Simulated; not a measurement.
# From response functions to U, by hand: EuZn2Sb2

Given the printed responses of EuZn2Sb2, obtain U by hand and check it against the program.

Main program and level: unnamed code; PBE, U by linear response; plane waves, U on orthogonalised atomic orbitals unless named otherwise, collinear spin, no spin–orbit coupling.

**1. Starting point**

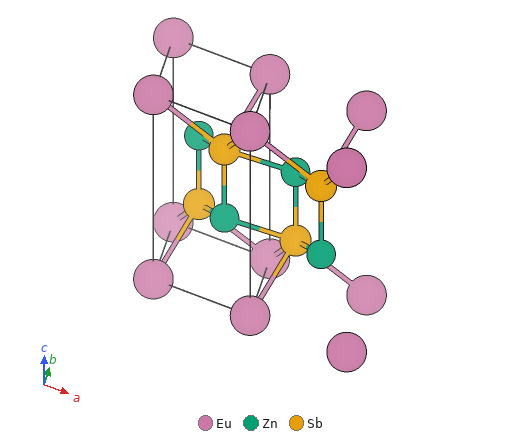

The starting structure, seen from a free direction (europium pink, zinc teal, antimony orange). 2×1×1 cells are drawn. Bonds to atoms that aren't drawn are left out. Some periodic images of atoms are drawn too.

Coordinates:

```cif
data_structure
_symmetry_space_group_name_H-M 'P-3m1'
_symmetry_Int_Tables_number 164
_cell_length_a 4.5109
_cell_length_b 4.5109
_cell_length_c 7.5225
_cell_angle_alpha 90.000
_cell_angle_beta 90.000
_cell_angle_gamma 120.000
_cell_volume 132.56
loop_
_atom_site_label
_atom_site_type_symbol
_atom_site_symmetry_multiplicity
_atom_site_Wyckoff_symbol
_atom_site_fract_x
_atom_site_fract_y
_atom_site_fract_z
_atom_site_occupancy
Eu1 Eu 1 a 0.00000 0.00000 0.00000 1
Zn1 Zn 2 d 0.66667 0.33333 0.36150 1
Sb1 Sb 2 d 0.66667 0.33333 0.73257 1
```

The cell comes from a database of computed structures, and need not be the one that the compound takes in experiment.

**2. The response run**

input.yaml reads:

```yaml
crystal:
  lattice:
    - [4.510865259, 0.0, 0.0]
    - [-2.25543263, 3.906523907, 0.0]
    - [0.0, 0.0, 7.52254615]
  atoms:
    - { symbol: Eu, position: [0.0, 0.0, 0.0], spin: 7.6 }
    - { symbol: Zn, position: [0.666666667, 0.333333333, 0.36150299] }
    - { symbol: Zn, position: [0.333333333, 0.666666667, 0.63849701] }
    - { symbol: Sb, position: [0.666666667, 0.333333333, 0.73257433] }
    - { symbol: Sb, position: [0.333333333, 0.666666667, 0.26742567] }
magnetization:
  spin_polarized: true
kpoints:
  mp_grid: { grid: [8, 8, 4] }
hamiltonian:
  xc: pbe
  hubbard:
    sites: [{ species: Eu, l: f, u_eff: linear-response }]
    projectors: ortho-atomic
    lr: { qmesh: [2, 2, 1] }
scf:
  occupations: { method: fermi_dirac, width: 0.1 }
output:
  eigenvalues: true
```

Launch:

```
> dft run input.yaml --threads 4 --pin off --max-ram 8192MiB --backend cpu --events-out ev --progress --plain --runs-dir out
```

Numbers of over 12 decimals in the logs are rounded to 6 here.

The program printed:

```text
Engine: dft, aarch64-unknown-linux-gnu
Pseudopotentials: kind: paw
Pseudopotential: Eu, paw, valence charge 17, recommended cutoff 420 eV (normal), Eu.paw
Pseudopotential: Zn, paw, valence charge 12, recommended cutoff 420 eV (normal), Zn.paw
Pseudopotential: Sb, paw, valence charge 15, recommended cutoff 420 eV (normal), Sb.paw
Functional definition: PBE
  parameter kappa = 0.804
[...]
k-point 0 ↑: bands = [... 32 lower, 7.0269, 7.0839, 8.2070, 8.2070, 9.3576, 9.8915, 9.8915, 10.0656, ... 8 higher]
  k-point 1 ↑: bands = [... 32 lower, 7.0276, 7.0839, 8.3764, 8.3764, 8.6694, 9.3824, 9.4969, 9.4969, ... 8 higher]
  k-point 2 ↑: bands = [... 32 lower, 7.0838, 7.2415, 7.4513, 8.7439, 8.7439, 8.9656, 8.9656, 9.3825, ... 8 higher]
  k-point 34 ↓: bands = [... 32 lower, 11.1921, 11.4154, 12.9147, 13.4134, 13.8137, 14.2529, 14.7119, 14.9405, ... 8 higher]
Occupation matrices written to <dir>
[key lines of the parts left out:]
SCF converged after 19 iterations
Magnetization: 6.9998 μB (38.9999 up, 32.0001 down)
Free energy (F): -28375.672693 eV
Fermi energy:    9.646894 eV
```

Elapsed: 1.9 min, on 4 threads of Arm Neoverse V2, shared host; peak memory 2 GiB; 7.4 min of CPU time.

The cell holds one Eu shell, so at each wavevector the bare response χ₀ and the screened one χ are single numbers (electrons per eV of shift):

| q (fractions) | weight | χ₀ | χ |
| --- | --- | --- | --- |
| 0 0 0 | 0.25 | -0.3701 | -0.1055 |
| 0 -0.5 0 | 0.75 | -0.8978 | -0.1201 |

**3. U from the wavevectors**

In the supercell that the mesh stands for, the matrices χ₀ and χ are diagonal in q. The on-site element of χ₀⁻¹ − χ⁻¹ is then the weighted mean of 1/χ₀(q) − 1/χ(q):

| q | 1/χ₀ | 1/χ | difference (eV) | × weight |
| --- | --- | --- | --- | --- |
| 0 0 0 | -2.702 | -9.479 | 6.777 | 1.694 |
| 0 -0.5 0 | -1.114 | -8.326 | 7.213 | 5.409 |

The sum is U = 7.10 eV.

**4. Results**

- U by hand: 7.10 eV
- the program's plain matrix element: 7.11 eV
- the U that it reports: 7.22 eV

What this shows: The hand sum gives 7.10 eV against the program's plain element of 7.11 eV; it reports 7.22 eV, after a correction for the finite mesh. The point q = 0 alone, where all images are shifted together, would give 6.78 eV. Inverting the averaged responses instead, 1/⟨χ₀⟩ − 1/⟨χ⟩ = 7.28 eV, leaves out how a shift on one site moves its neighbours. U belongs to the state on which the response was measured and to the projectors (ortho-atomic); the state printed in the log is the closing SCF at the computed U.

1 further run of the session is left out of this account and of its counts and ranges: runs hit by known faults of a program or its files, repeats, responses too ill-conditioned to give a U, cells squeezed past sense, harmless faults, or fits whose shells could not be counted again from the structure.

[Logs and program files are shortened in this print: banners, set-up blocks, solver, clock and traceback lines can be left out without a mark of their own.]

[Logs are printed without paths, hosts, clocks, repeated set-up lines and the standing remarks that a program may print on its own settings, such as how far it seeks lower states.]

[Hosts, paths, dates, database ids (printed as entryN), source tags and the programs' standing remarks are cut or masked in the printed files.]

[Where a cell is said to come from a database of computed structures, the database is the Materials Project.]
